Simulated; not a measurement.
# Collinear magnetic orders of FeBiO3

Aim: find out whether FeBiO3 carries moments, and which collinear order costs least.

Method: PBEsol with U = 4.5 eV on Fe d; plane-wave spin-polarised DFT, collinear, default PAW files, self-consistent single point.

### 1. Set-up

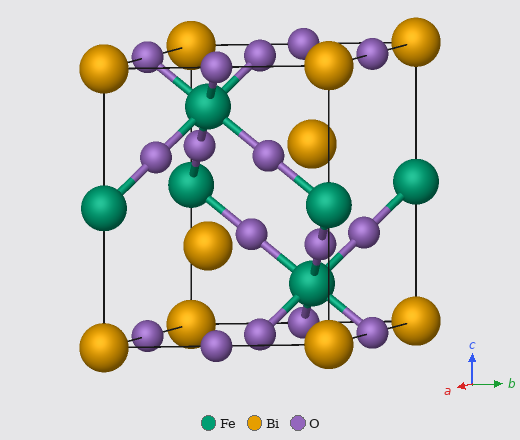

The starting structure, seen slightly off an axis (iron teal, bismuth orange, oxygen purple). This picture shows the conventional cell, with its axes. Some periodic images of atoms are drawn too.

### 2. Run 1 (ferro +)

The density is converged from the given moments; the state reached depends on that start.

All moments start parallel, the simplest order.

The input, input.yaml:

```yaml
crystal:
  lattice:
    - [2.7847143978, 1.6077556072, 2.2975621059]
    - [-2.7847143978, 1.6077556072, 2.2975621059]
    - [0.0, -3.2155112143, 2.2975621059]
  atoms:
    - { symbol: Fe, position: [0.5, 0.5, 0.5], spin: 4.0 }
    - { symbol: Bi, position: [0.0, 0.0, 0.0] }
    - { symbol: O, position: [0.0, 0.5, 0.5] }
    - { symbol: O, position: [0.5, 0.0, 0.5] }
    - { symbol: O, position: [0.5, 0.5, 0.0] }
magnetization:
  spin_polarized: true
kpoints:
  mp_grid: { grid: [6, 6, 6] }
hamiltonian:
  xc: pbesol
  hubbard:
    sites: [{ species: Fe, l: d, u_eff: 4.5 }]
    projectors: ortho-atomic
scf:
  occupations: { method: fermi_dirac, width: 0.05 }
checkpoint:
  write: ground.run
  compress: false
  write_wavefunctions: false
  write_every: 100000
```

Launch:

```bash
> dft run input.yaml --threads 8 --pin off --max-ram 15360MiB --backend cpu --events-out ev --progress --plain --runs-dir out
```

Numbers of over 12 decimals in the logs are rounded to 6 here.

The log of the run:

```text
Engine: dft, aarch64-unknown-linux-gnu
Pseudopotentials: kind: paw
Pseudopotential: Fe, paw, valence charge 16, recommended cutoff 420 eV (normal), Fe.paw
Pseudopotential: Bi, paw, valence charge 15, recommended cutoff 420 eV (normal), Bi.paw
Pseudopotential: O, paw, valence charge 6, recommended cutoff 420 eV (normal), O.paw
Functional definition: PBEsol
  exchange = pbesol_x
  correlation = pbesol_c
Crystal: 5 atoms, lattice volume = 61.719 Å³
Basis set: ecut = 420 eV, 1213 PW (Γ)
Bands: 32, of which v1, the nominal top of the filled ones, is band 25 counted from 1 (24 counted from 0)
Symmetry: 12 space group operations
Space group: R-3m (ITA 166), of the structure as read, at distance tolerance 4.0e-5 Å
Magnetic group: BNS 166.97 (UNI 1327), of the structure as read, at distance tolerance 4.0e-5 Å
k-points: 32 of 216
Non-local potential: Fe, projectors of the file, l = 0: 3, l = 1: 2, l = 2: 3, l = 3: 1
Non-local potential: Bi, projectors of the file, l = 0: 2, l = 1: 2, l = 2: 2, l = 3: 2
Non-local potential: O, projectors of the file, l = 0: 2, l = 1: 2, l = 2: 1
PAW form: soft (Blöchl's): semilocal exchange-correlation on the pseudo side does not see the compensation charge
PAW frozen core: Fe, regenerated for the run's functional, and the local potential with it (the file was generated under x = pbe(κ = 0.804, μ = 0.219515), c = pbe(β = 0.066725))
PAW frozen core: Bi, regenerated for the run's functional, and the local potential with it (the file was generated under x = pbe(κ = 0.804, μ = 0.219515), c = pbe(β = 0.066725))
PAW frozen core: O, regenerated for the run's functional, and the local potential with it (the file was generated under x = pbe(κ = 0.804, μ = 0.219515), c = pbe(β = 0.066725))
PAW one-centre angular grid: Fe, 590 points (default); XC on 64 Gauss nodes
PAW one-centre angular grid: Bi, 590 points (default); XC on 64 Gauss nodes
PAW one-centre angular grid: O, 110 points (default); XC on 64 Gauss nodes
Initial density: superposition of atomic densities (chi_scale 0.1, normalization cell, long waves kept (reshape's long-wave potential 0.01 eV rms))
Starting moments: Σ|m| = 4 μB on 1 of 5 sites
Initial wavefunctions: pseudopotential atomic-orbital guess
Functional: x = pbesol(κ = 0.804, μ = 0.123457), c = pbesol(β = 0.046)
SCF iter   1: F=—  HF=-18369.370171 eV  |F-HF|=—  |Δ(HF+E_count)|=         —  Δρ=8.05e-2 (↑4.02e-2 ↓8.05e-2)  dr2=9.37e0  dr2_m=3.28e-1  M=3.786 μB ∫|m|=3.790 μB  β_m=0.30  ethr=3.10e-3  ⟨swp⟩=5.5  Hψ=7646  notcnv=0
preconditioner: auto → Kerker (q_TF=auto, 2.625 Å⁻¹)  [metal: Δε(μ)=0.012 eV  Ē_g=15.419 eV  σ=0.050 eV  W_gap=0.06  n_scr=18 (ndim 8)  ℏωp=30.3 eV  f_vac=0.000  D(μ)=1.92/eV (n_scr^D=18)]
spin=Collinear: Kerker preconditioning applied to the charge; magnetization (m = ρ↑ − ρ↓) channel mixes plain (no charge-response kernel on spin).
SCF iter   2: F=—  HF=-18368.539406 eV  |F-HF|=—  |Δ(HF+E_count)|=   8.31e-1  Δρ=4.04e-2 (↑3.50e-2 ↓4.04e-2)  dr2=1.58e0  dr2_m=5.02e-1  M=4.620 μB ∫|m|=4.620 μB  β_m=1.00  ethr=3.10e-3  ⟨swp⟩=3.0  Hψ=4650  notcnv=0  defer=85
SCF iter   3: F=—  HF=-18368.372643 eV  |F-HF|=—  |Δ(HF+E_count)|=   1.67e-1  Δρ=1.94e-2 (↑1.79e-2 ↓1.94e-2)  dr2=8.05e-1  dr2_m=2.85e-2  M=4.774 μB ∫|m|=4.774 μB  β_m=1.00  ethr=3.10e-3  ⟨swp⟩=2.0  Hψ=2690  notcnv=0  defer=82
SCF iter   4: F=—  HF=-18368.469317 eV  |F-HF|=—  |Δ(HF+E_count)|=   9.67e-2  Δρ=1.38e-2 (↑1.05e-2 ↓1.38e-2)  dr2=2.69e-1  dr2_m=5.81e-3  M=4.678 μB ∫|m|=4.680 μB  β_m=0.30  ethr=1.64e-3  ⟨swp⟩=2.5  Hψ=3256  notcnv=0  defer=82
SCF iter   5: F=—  HF=-18368.572426 eV  |F-HF|=—  |Δ(HF+E_count)|=   1.03e-1  Δρ=1.97e-2 (↑5.16e-3 ↓1.97e-2)  dr2=2.48e-1  dr2_m=5.11e-2  M=4.896 μB ∫|m|=4.897 μB  β_m=1.00  ethr=5.49e-4  ⟨swp⟩=3.0  Hψ=4022  notcnv=0  defer=72
SCF iter   6: F=—  HF=-18368.584382 eV  |F-HF|=—  |Δ(HF+E_count)|=   1.20e-2  Δρ=5.15e-3 (↑5.00e-3 ↓5.15e-3)  dr2=6.23e-2  dr2_m=6.11e-4  M=4.904 μB ∫|m|=4.904 μB  β_m=1.00  ethr=5.06e-4  ⟨swp⟩=2.0  Hψ=2862  notcnv=0  defer=72
SCF iter   7: F=—  HF=-18368.637396 eV  |F-HF|=—  |Δ(HF+E_count)|=   5.30e-2  Δρ=1.99e-3 (↑1.99e-3 ↓1.62e-3)  dr2=3.11e-3  dr2_m=6.20e-4  M=4.899 μB ∫|m|=4.900 μB  β_m=0.30  ethr=1.27e-4  ⟨swp⟩=2.1  Hψ=3324  notcnv=0  defer=70
Mixer restart at iter 7: flushing history
spin-set hold released at iteration 7 (site moments contracting): the magnetisation degrees of freedom join the quasi-Newton model from the next iteration; the mixer history was flushed
SCF iter   8: F=—  HF=-18368.671020 eV  |F-HF|=—  |Δ(HF+E_count)|=   3.36e-2  Δρ=1.58e-3 (↑1.58e-3 ↓1.57e-3)  dr2=3.82e-3  dr2_m=4.54e-4  M=4.913 μB ∫|m|=4.915 μB  β_m=0.65  ethr=6.35e-6  ⟨swp⟩=2.0  Hψ=3436  notcnv=0  defer=70
SCF iter   9: F=—  HF=-18368.710536 eV  |F-HF|=—  |Δ(HF+E_count)|=   3.95e-2  Δρ=2.27e-3 (↑2.15e-3 ↓2.27e-3)  dr2=5.54e-3  dr2_m=4.92e-4  M=4.948 μB ∫|m|=4.949 μB  β_m=0.56  ethr=6.35e-6  ⟨swp⟩=2.0  Hψ=3911  notcnv=0  defer=70
SCF iter  10: F=—  HF=-18368.709360 eV  |F-HF|=—  |Δ(HF+E_count)|=   1.18e-3  Δρ=6.76e-4 (↑6.76e-4 ↓5.55e-4)  dr2=1.64e-4  dr2_m=1.34e-4  M=4.949 μB ∫|m|=4.950 μB  β_m=0.71  ethr=6.35e-6  ⟨swp⟩=2.0  Hψ=4021  notcnv=0  defer=70
SCF iter  11: F=—  HF=-18368.709572 eV  |F-HF|=—  |Δ(HF+E_count)|=   2.13e-4  Δρ=3.21e-4 (↑1.37e-4 ↓3.21e-4)  dr2=4.70e-5  dr2_m=1.43e-5  M=4.948 μB ∫|m|=4.949 μB  β_m=0.82  ethr=3.36e-7  ⟨swp⟩=2.0  Hψ=3453  notcnv=0  defer=70
SCF iter  12: F=—  HF=-18368.709593 eV  |F-HF|=—  |Δ(HF+E_count)|=   2.02e-5  Δρ=1.36e-4 (↑1.36e-4 ↓6.89e-5)  dr2=1.35e-5  dr2_m=2.14e-6  M=4.949 μB ∫|m|=4.951 μB  β_m=0.77  ethr=9.59e-8  ⟨swp⟩=2.0  Hψ=2877  notcnv=0  defer=70
SCF iter  13: F=—  HF=-18368.709592 eV  |F-HF|=—  |Δ(HF+E_count)|=   6.96e-7  Δρ=2.73e-5 (↑2.73e-5 ↓1.24e-5)  dr2=2.28e-7  dr2_m=1.23e-7  M=4.949 μB ∫|m|=4.951 μB  β_m=0.88  ethr=2.75e-8  ⟨swp⟩=2.0  Hψ=3465  notcnv=0  defer=70
SCF iter  14: F=—  HF=-18368.709592 eV  |F-HF|=—  |Δ(HF+E_count)|=   2.59e-7  Δρ=8.45e-6 (↑4.00e-6 ↓8.45e-6)  dr2=1.14e-7  dr2_m=6.12e-9  M=4.949 μB ∫|m|=4.951 μB  β_m=0.92  ethr=2.04e-10  ⟨swp⟩=2.8  Hψ=4468  notcnv=0
SCF iter  15: F=-18368.709592 eV  HF=-18368.709592 eV  |F-HF|=1.54e-9  |Δ(HF+E_count)|=   1.04e-8  Δρ=1.12e-6 (↑7.90e-7 ↓1.12e-6)  dr2=3.54e-9  dr2_m=1.12e-10  M=4.949 μB ∫|m|=4.951 μB  ethr=2.04e-10  ⟨swp⟩=2.0  Hψ=3834  notcnv=0
SCF 1 converged in 15 iterations: F = -18368.709592 eV  dr2 = 3.54e-9
  greatest PAW one-centre occupation: 1.002 electrons in one spin orbital (limit 2), on the Fe atom at site 0 (counted from 0), in its partial waves of l = 1
SCF converged after 15 iterations
Magnetization: 4.9493 μB (26.9747 up, 22.0253 down)
Absolute magnetization: 4.9509 μB (∫|ρ↑−ρ↓|, with the PAW one-centre terms)
Spin contamination: 0.0196 ħ² per cell (⟨S²⟩ above its minimum at these occupations)
Per-site moments (μB) at R_I (Å): [(3.935152, 0.815100), (0.00916505, 1.148695), (0.186508, 0.815100), (0.186508, 0.815100), (0.186508, 0.815100)]
Free energy (F): -18368.709592 eV
Harris-Foulkes:  -18368.709592 eV  (|F-HF|=1.54e-9)
Internal energy: -18368.703233 eV  (E = F + TS)
E sigma→0 (E₀):  -18368.706413 eV
Entropy (-TS):   -0.006359 eV (-1.272 meV/atom)
Fermi energy:    12.767471 eV
--- Per-component energies (eV) ---
  E_band       = -379.220753
  E_kinetic    = 1153.227901
  E_local      = -4859.545439  (includes V_loc(G=0)·N_el)
  E_nonlocal   = 936.895477
  E_hartree    = 1828.779159
  E_xc         = -482.147327
  E_vxc        = -570.778149  (∫ρ·V_xc dr)
  E_hubbard    = 1.639614  (on-site DFT+U / exact-exchange correction)
  E_vhub       = -9.941886  (the Hubbard potential's part of the band-sum identity)
  E_paw        = -12299.032932  (= ΣΔE_a)
  E_vpaw       = -686.646999  (= ΣTr[D̂ρ^β])
  E_aug_tail   = 0.007559  (compensation charges beyond the density's cutoff)
  E_ewald      = -4648.902063
  E_core_change = 0.374818  (= ΣΔE_core)
  E_smearing   = -0.006359  (= −TS)
  E_closure    = 0.000000  (closes the sum)
  Σ components = -18368.709592   (vs F -18368.709592, Δ=0.00e0)
Occupation matrices written to <dir>
```

It took 2.5 s on 8 threads of Arm Neoverse V2, shared host; peak memory 0.46 GiB; 12 s of CPU time.

In the SCF lines HF is the Harris–Foulkes energy and dr2 the Hartree energy of the density residual, in eV; the loop may stop once dr2 is under the threshold and the program's other checks hold. Hψ counts applications of the Hamiltonian.

Site moment by atom:

```tsv
atom	site moment (μB)
Fe1	3.94
Bi2	0.01
O3	0.19
O4	0.19
O5	0.19
```

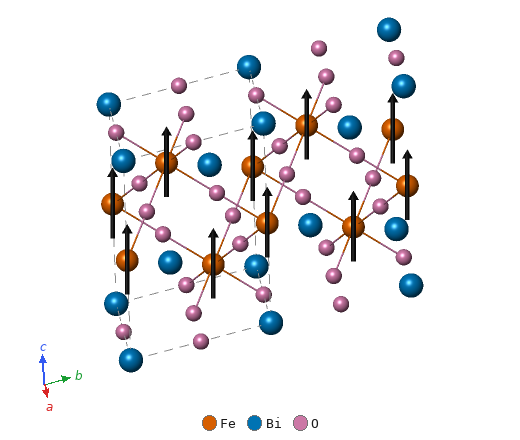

Site moment as arrows, the longest 3.94 μB. Up and down stand for the sign. Arrows give size and sign along the axis of quantisation, drawn up and down the page. 1×2×1 conventional cells are drawn. Some periodic images of atoms are drawn too.

The run ends ferromagnetic, with moments up to 3.94 μB.

### 3. Start 2: antiferro q=(1/2,1/2,1/2) +−

Wavevectors q are in fractions of the reciprocal vectors of the first cell as typed.

Opposed moments come next; the k mesh has the same density, so that energies compare.

The shells start from the occupation matrices of the lowest run so far, in the hope that the orders share one orbital state.

This order needs a doubled cell of 10 atoms.

The input, input.yaml:

```yaml
crystal:
  lattice:
    - [5.5694287956, 3.2155112144, 4.5951242118]
    - [0.0, 3.2155112144, 4.5951242118]
    - [2.7847143978, -1.6077556071, 4.5951242118]
  atoms:
    - { symbol: Fe, position: [0.75, 0.5, 0.5], spin: 4.0 }
    - { symbol: Fe, position: [0.25, 0.5, 0.5], spin: -4.0 }
    - { symbol: Bi, position: [0.0, 0.0, 0.0] }
    - { symbol: Bi, position: [0.5, 0.0, 0.0] }
    - { symbol: O, position: [0.5, 0.5, 0.5] }
    - { symbol: O, position: [0.0, 0.5, 0.5] }
    - { symbol: O, position: [0.0, 0.0, 0.5] }
    - { symbol: O, position: [0.5, 0.0, 0.5] }
    - { symbol: O, position: [0.0, 0.5, 0.0] }
    - { symbol: O, position: [0.5, 0.5, 0.0] }
magnetization:
  spin_polarized: true
kpoints:
  mp_grid: { grid: [3, 6, 6] }
hamiltonian:
  xc: pbesol
  hubbard:
    occupation_matrices:
      a0_more:
        matrix:
          - [0.9974, 0.0, 0.0, 0.0, 0.0]
          - [0.0, 0.9926, 0.0, 0.0, 0.0035]
          - [0.0, 0.0, 0.9926, 0.0035, 0.0]
          - [0.0, 0.0, 0.0035, 0.9951, 0.0]
          - [0.0, 0.0035, 0.0, 0.0, 0.9951]
      a0_less:
        matrix:
          - [0.1091, 0.0, 0.0, 0.0, 0.0]
          - [0.0, 0.2292, 0.0, 0.0, -0.0841]
          - [0.0, 0.0, 0.2292, -0.0841, 0.0]
          - [0.0, 0.0, -0.0841, 0.1679, 0.0]
          - [0.0, -0.0841, 0.0, 0.0, 0.1679]
    sites:
      - { site: 0, l: d, u_eff: 4.5, starting_ns: [{ spin: up, occupation_matrix: a0_more }, { spin: down, occupation_matrix: a0_less }] }
      - { site: 1, l: d, u_eff: 4.5, starting_ns: [{ spin: up, occupation_matrix: a0_less }, { spin: down, occupation_matrix: a0_more }] }
    projectors: ortho-atomic
scf:
  occupations: { method: fermi_dirac, width: 0.05 }
  lower_state_search: "off"
checkpoint:
  write: ground.run
  compress: false
  write_wavefunctions: false
  write_every: 100000
```

The log of the run:

```text
[...]
Crystal: 10 atoms, lattice volume = 123.438 Å³
Basis set: ecut = 420 eV, 2421 PW (Γ)
Bands: 64, of which v1, the nominal top of the filled ones, is band 49 counted from 1 (48 counted from 0)
Symmetry: 12 space group operations
[...]
k-points: 16 of 108
[...]
Starting moments: Σ|m| = 8 μB on 2 of 10 sites
Starting magnetic order: antiferromagnet; a translation exchanges its spin sublattices: spin-degenerate at every k-point
[...]
SCF iter   1: F=—  HF=-36739.273982 eV  |F-HF|=—  |Δ(HF+E_count)|=         —  Δρ=4.89e-2 (↑4.89e-2 ↓4.89e-2)  dr2=1.25e1  dr2_m=1.33e-1  M=0.000 μB ∫|m|=7.303 μB  β_m=1.00  ethr=3.10e-3  ⟨swp⟩=5.8  Hψ=3604  notcnv=0  defer=10
[...]
spin=Collinear: Resta preconditioning applied to the charge; magnetization (m = ρ↑ − ρ↓) channel mixes plain (no charge-response kernel on spin).
SCF iter   2: F=—  HF=-36738.034752 eV  |F-HF|=—  |Δ(HF+E_count)|=    1.24e0  Δρ=3.78e-2 (↑3.78e-2 ↓3.78e-2)  dr2=2.30e0  dr2_m=1.11e0  M=0.000 μB ∫|m|=8.436 μB  β_m=1.00  ethr=3.10e-3  ⟨swp⟩=3.0  Hψ=2274  notcnv=0  defer=63
[...]
SCF iter  13: F=-36738.108171 eV  HF=-36738.108171 eV  |F-HF|=1.22e-8  |Δ(HF+E_count)|=   4.41e-8  Δρ=6.87e-6 (↑6.87e-6 ↓6.87e-6)  dr2=6.11e-8  dr2_m=2.73e-8  M=0.000 μB ∫|m|=8.556 μB  ethr=1.02e-10  ⟨swp⟩=2.0  Hψ=3071  notcnv=0
SCF 1 converged in 13 iterations: F = -36738.108171 eV  dr2 = 6.11e-8
[...]
SCF converged after 13 iterations
Magnetization: 0.0000 μB (49.0000 up, 49.0000 down)
Absolute magnetization: 8.5602 μB (∫|ρ↑−ρ↓|, with the PAW one-centre terms)
[...]
Per-site moments (μB) at R_I (Å): [(3.800087, 0.815100), (-3.800087, 0.815100), (-3.381385751269958e-16, 1.148695), (3.397164355278894e-16, 1.148695), (-3.7991782846039317e-17, 0.815100), (8.204416652975862e-17, 0.815100), (9.23354356675529e-17, 0.815100), (-6.002616765260819e-17, 0.815100), (9.335394275729337e-17, 0.815100), (-6.7515021675983e-17, 0.815100)]
Free energy (F): -36738.108171 eV
[...]
Internal energy: -36738.107996 eV  (E = F + TS)
E sigma→0 (E₀):  -36738.108083 eV
Entropy (-TS):   -0.000175 eV (-0.017 meV/atom)
Fermi energy:    11.700223 eV
[...]
--- Specified on-site occupations, and those of the state reported ---
  electrons in the specified blocks: 11.7522 specified, 11.9043 found
  site 0 (l=d) ↓: largest change of an orbital's occupation 0.0620; electrons 0.9033 specified, 0.9910 found; spectral distance 0.0901
  site 1 (l=d) ↑: largest change of an orbital's occupation 0.0620; electrons 0.9033 specified, 0.9910 found; spectral distance 0.0901
[...]
Occupation matrices written to <dir>
```

It took 2.1 s on 8 threads; peak memory 0.79 GiB; 13 s of CPU time.

Site moment by atom:

```tsv
atom	site moment (μB)
Fe1	3.80
Fe2	-3.80
Bi3	0.00
Bi4	0.00
O5	0.00
O6	0.00
O7	0.00
O8	0.00
O9	0.00
O10	0.00
```

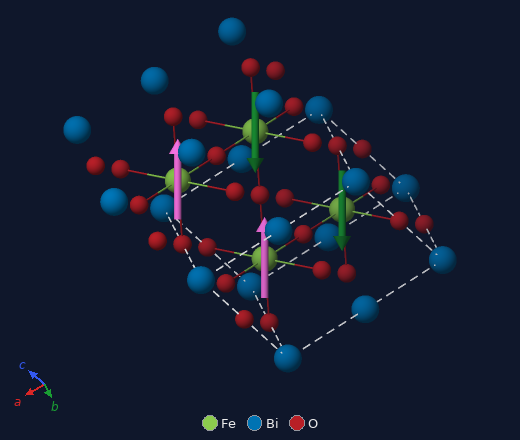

Site moment as arrows, the longest 3.80 μB. Up and down stand for the sign. Arrows give size and sign along the axis of quantisation, drawn up and down the page. The two directions have two colours. 1×1×2 cells are drawn. Some periodic images of atoms are drawn too.

The run ends antiferromagnetic, with moments up to 3.80 μB, 68.9 meV an atom below the first run in free energy.

### 4. Start 3: antiferro q=(0,1/2,1/2) +−

A self-consistent run from these starting moments shows which magnetic state they lead to.

To compare like with like, the orbital state of the lowest run so far is carried over.

This order needs a doubled cell of 10 atoms.

This run holds the same structure in another cell (a 7.904 → 3.952 Å, b 5.608 → 7.904 Å, α 59.5 → 44.8°, β 44.8 → 89.4°, γ 44.8 → 89.6°).

The input, input.yaml:

```yaml
crystal:
  lattice:
    - [2.7847143978, 1.6077556072, 2.2975621059]
    - [-5.5694287956, 3.2155112144, 4.5951242118]
    - [-2.7847143978, -1.6077556071, 4.5951242118]
  atoms:
    - { symbol: Fe, position: [0.5, 0.0, 0.5], spin: 4.0 }
    - { symbol: Fe, position: [0.5, 0.5, 0.5], spin: -4.0 }
    - { symbol: Bi, position: [0.0, 0.0, 0.0] }
    - { symbol: Bi, position: [0.0, 0.5, 0.0] }
    - { symbol: O, position: [0.0, 0.0, 0.5] }
    - { symbol: O, position: [0.0, 0.5, 0.5] }
    - { symbol: O, position: [0.5, 0.75, 0.5] }
    - { symbol: O, position: [0.5, 0.25, 0.5] }
    - { symbol: O, position: [0.5, 0.25, 0.0] }
    - { symbol: O, position: [0.5, 0.75, 0.0] }
magnetization:
  spin_polarized: true
kpoints:
  mp_grid: { grid: [6, 3, 6] }
hamiltonian:
  xc: pbesol
  hubbard:
    occupation_matrices:
      a0_more:
        matrix:
          - [0.9969, 0.0, 0.0, 0.0, 0.0]
          - [0.0, 0.989, 0.0, 0.0, 0.0056]
          - [0.0, 0.0, 0.989, 0.0056, 0.0]
          - [0.0, 0.0, 0.0056, 0.9931, 0.0]
          - [0.0, 0.0056, 0.0, 0.0, 0.9931]
      a0_less:
        matrix:
          - [0.0971, 0.0, 0.0, 0.0, 0.0]
          - [0.0, 0.2667, 0.0, 0.0, -0.1189]
          - [0.0, 0.0, 0.2667, -0.1189, 0.0]
          - [0.0, 0.0, -0.1189, 0.1802, 0.0]
          - [0.0, -0.1189, 0.0, 0.0, 0.1802]
    sites:
      - { site: 0, l: d, u_eff: 4.5, starting_ns: [{ spin: up, occupation_matrix: a0_more }, { spin: down, occupation_matrix: a0_less }] }
      - { site: 1, l: d, u_eff: 4.5, starting_ns: [{ spin: up, occupation_matrix: a0_less }, { spin: down, occupation_matrix: a0_more }] }
    projectors: ortho-atomic
scf:
  occupations: { method: fermi_dirac, width: 0.05 }
  lower_state_search: "off"
checkpoint:
  write: ground.run
  compress: false
  write_wavefunctions: false
  write_every: 100000
```

The log of the run:

```text
[...]
Crystal: 10 atoms, lattice volume = 123.438 Å³
Basis set: ecut = 420 eV, 2421 PW (Γ)
Bands: 64, of which v1, the nominal top of the filled ones, is band 49 counted from 1 (48 counted from 0)
Symmetry: 4 space group operations
[...]
k-points: 40 of 108
[...]
Starting moments: Σ|m| = 8 μB on 2 of 10 sites
[...]
Free energy (F): -36737.913241 eV
[...]
Internal energy: -36737.907556 eV  (E = F + TS)
E sigma→0 (E₀):  -36737.910399 eV
Entropy (-TS):   -0.005685 eV (-0.569 meV/atom)
Fermi energy:    12.123899 eV
[...]
--- Specified on-site occupations, and those of the state reported ---
  electrons in the specified blocks: 11.9040 specified, 11.8656 found
[...]
Occupation matrices written to <dir>
[key lines of the parts left out:]
SCF converged after 14 iterations
Magnetization: 0.0000 μB (49.0000 up, 49.0000 down)
```

Run time: 4.5 s. Hardware: 8 threads; peak memory 0.99 GiB.

Site moment by atom:

```tsv
atom	site moment (μB)
Fe1	3.83
Fe2	-3.83
Bi3	0.00
Bi4	0.00
O5	0.14
O6	-0.14
O7	0.00
O8	0.00
O9	0.00
O10	0.00
```

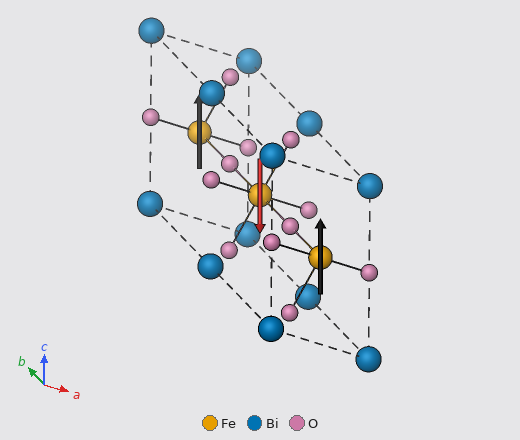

Site moment as arrows, the longest 3.83 μB. Up and down stand for the sign. Arrows give size and sign along the axis of quantisation, drawn up and down the page. The two directions have two colours. Some periodic images of atoms are drawn too.

The run ends antiferromagnetic, with moments up to 3.83 μB, 49.4 meV an atom below the first run in free energy.

[end of part 1 of 2]

[Logs and program files are shortened in this print: banners, set-up blocks, solver, clock and traceback lines can be left out without a mark of their own.]

[Logs are printed without paths, hosts, clocks, repeated set-up lines and the standing remarks that a program may print on its own settings, such as how far it seeks lower states.]

[Hosts, paths, dates, database ids (printed as entryN), source tags and the programs' standing remarks are cut or masked in the printed files.]

[Where a cell is said to come from a database of computed structures, the database is the Materials Project.]
